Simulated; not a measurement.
# Thermal expansion of MgS

Niningerite (MgS, space group Fm3̄m, No. 225); a = 5.182 Å. Computed with PBEsol phonons in the quasi-harmonic approximation.

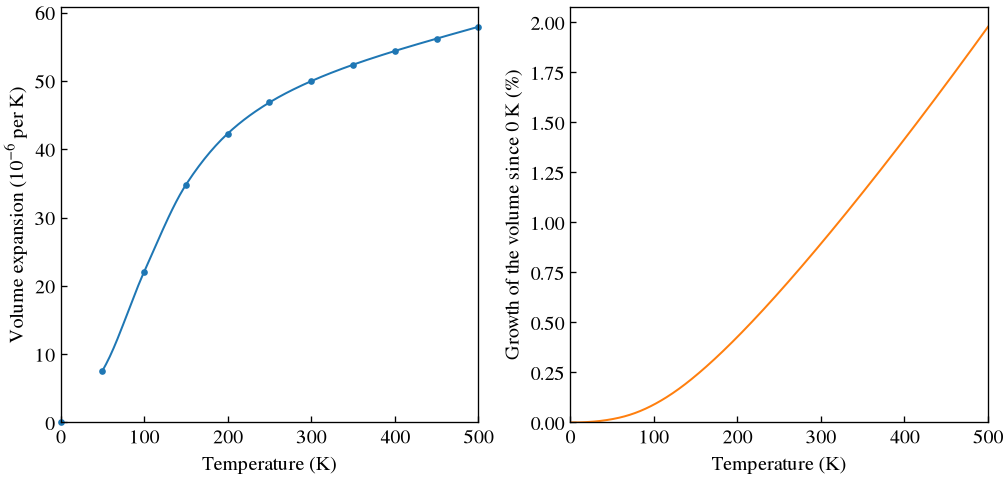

At 300 K the volume grows by 50.0 × 10⁻⁶ per kelvin, which is 16.7 × 10⁻⁶ for a length. From 0 to 500 K the volume grows by 1.98 % in all. These are quasi-harmonic values: phonons at several volumes, no other anharmonic effects.

Wall times in the study that this comes from, which may hold more runs than are used here (unnamed code, PBEsol, MgS, 2 atoms), all on 4 threads of Intel Xeon Platinum 8488C (Sapphire Rapids), shared host:

| run | k-mesh | cutoff | q-mesh | runs | wall time |
| --- | --- | --- | --- | --- | --- |
| SCF | 6×6×6 | 420 eV | – | 1 | 1.4 s |
| cell relaxation | 8×8×8 | 420 eV | – | 2 | 0.6 to 2.1 s each |
| cell relaxation | 8×8×8 | 550 eV | – | 1 | 0.64 s |
| DFPT phonons and thermal expansion | 8×8×8 | 550 eV | 4×4×4 | 1 | 4.6 min |
